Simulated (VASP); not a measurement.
# Neighbours in SrFe₂As₂, shell by shell

SrFe₂As₂, tetragonal, space group I4/mmm (No. 139), a = 3.935 Å and c = 11.112 Å. Cell and atoms were relaxed with PBEsol in VASP.

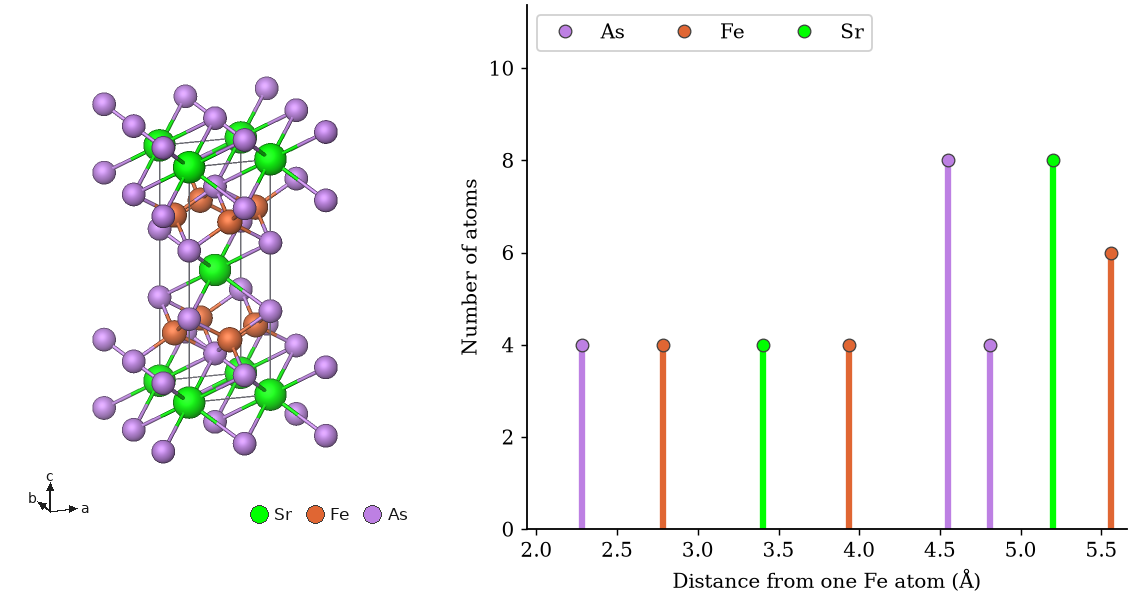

Counting outward from one Fe, the atoms come in shells: 4 As at 2.29 Å, 4 Fe at 2.78 Å, 4 Sr at 3.40 Å and 4 Fe at 3.93 Å. These are the distances at which a pair distribution function of the crystal peaks. The nearest other Fe atoms lie 2.78 Å away, 1.22 times as far as the first shell.

| distance (Å) | element | atoms |
| --- | --- | --- |
| 2.286 | As | 4 |
| 2.782 | Fe | 4 |
| 3.404 | Sr | 4 |
| 3.935 | Fe | 4 |
| 4.550 | As | 8 |
| 4.813 | As | 4 |
| 5.203 | Sr | 8 |
| 5.562 | Fe | 6 |

Cost of the run (VASP, cell relaxation, PBEsol, spin-polarised, SrFe2As2, 5 atoms, k-mesh 8×8×8, cutoff 270 eV): 55 s of wall time on 8 MPI ranks of Intel Xeon 6975P-C (Granite Rapids), shared host.
